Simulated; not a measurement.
# fcc Cu(111) / hcp Ru(0001): interface resistance against the common lattice

Both metals share one in-plane spacing. 2AR is known at 8 spacings; what is it at 2.650 Å?

Set-up. Plane waves with PAW datasets at their recommended cutoffs (420 eV for most), Fermi-Dirac smearing; ballistic transmission by layer matching. Each metal keeps its atomic volume and ideal sites. RA per spin is A (h/e²)(1/T − ½[1/N₁ + 1/N₂]), and 2AR is the mean of the two spins' values; PBE.

The runs, with one result withheld:

```
spacing (Å)  T / mean channels of the leads (%)  2AR (fΩ m²)
      2.556                                41.4         1.61
      2.575                                38.5         2.03
      2.594                                36.8         2.39
      2.612                                36.7         2.40
      2.631                                38.2         2.30
      2.650                                   -            ?
      2.668                                40.2         2.07
      2.687                                41.0         2.00
      2.706                                41.2         1.99
```

Worked fit:

A parabola in u = spacing − 2.631 Å through the four nearest rows has the coefficients 2.29, −6.02 and 13.6 (constant, linear, square) and misses them by up to 0.70 %. At u = 0.0187 Å: 2.29 + (−6.02)(0.0187) + (13.6)(0.0187)². Predicted: 2.18 fΩ m².

What the run gave:

2.16 fΩ m², so the prediction is 0.70 % too high. Over the series 2AR spans 1.61 to 2.40 fΩ m²; the value measured on sputtered multilayers at 4.2 K, 2.2 fΩ m² (J. Bass, CPP magnetoresistance of magnetic multilayers: a critical review, arXiv:1511.07387 (2015), Table 10), lies inside that span.

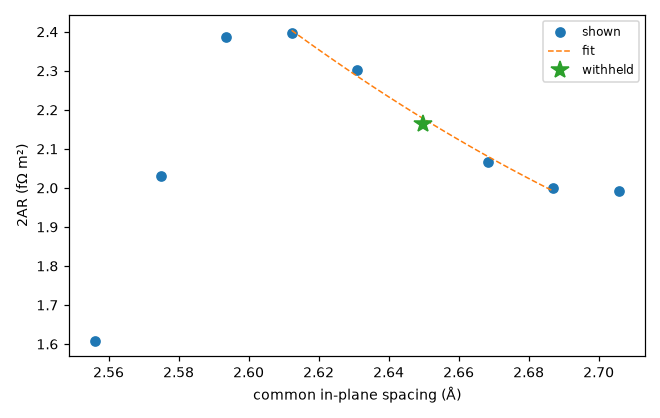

Interface resistance against the spacing.

Caveats: Sharp, coherent interfaces; real films intermix and relax a misfit by dislocations once they are thick enough.

Wall times in the study that this comes from, which may hold more runs than are used here (SCF and transmission, PBE, Cu3Ru4, 21 atoms, cutoff 420 eV), all on 8 threads of Intel Xeon at 2.70GHz, shared host:

| k-mesh | runs | wall time |
| --- | --- | --- |
| 17×17×1 | 3 | 61 to 66 s each |
| 16×16×1 | 6 | 55 to 67 s each |

[Logs are printed without paths, hosts, clocks, repeated set-up lines and the standing remarks that a program may print on its own settings, such as how far it seeks lower states.]
